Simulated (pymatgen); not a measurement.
# Replacing Sr by Ba in Sr₂NH: what the powder lines tell

Sr₂NH, trigonal, space group R3̄m (No. 166); a = 3.813 Å and c = 18.907 Å (computed by DFT). Kinematic patterns for neutrons of 1.909 Å, with 40 % of the Sr atoms replaced at random by Ba. Each pattern is scaled to its strongest line.

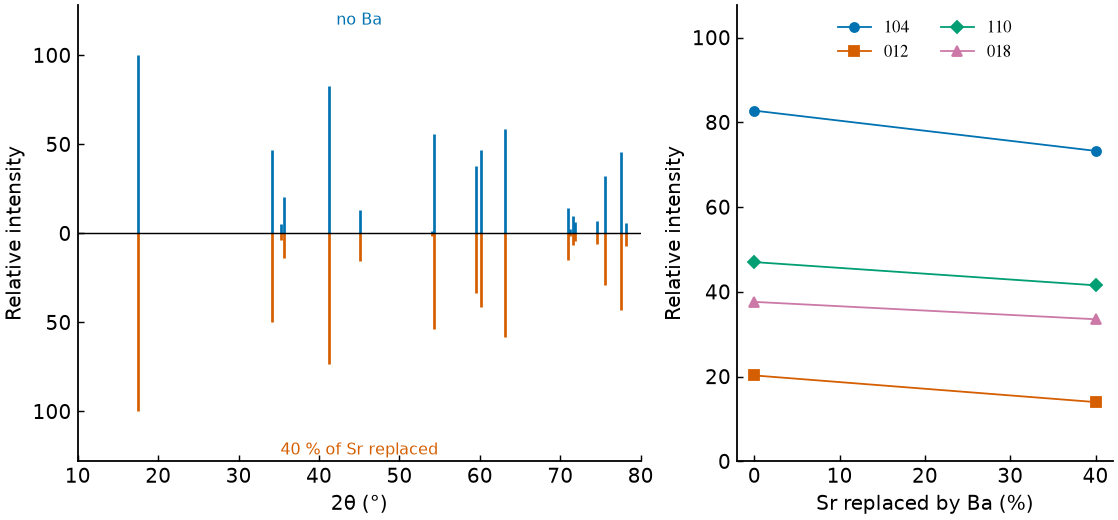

(104) at 41.29° changes most, from 83 % of the strongest line to 73 %. For neutrons Sr has a scattering length of 7.0 fm and Ba one of 5.1 fm, so the site's average goes to 6.2 fm. The cell was kept fixed, so the lines stay where they are; in a real solid solution the lattice constants would change too and shift them. The structure is taken as given: this run doesn't tell whether it is the form that the compound takes at room conditions.

Wall times of the underlying runs (pymatgen, neutron powder pattern, Sr2HN): 2 runs, 1.4 s each, on 1 thread of Arm Neoverse V1, shared host.
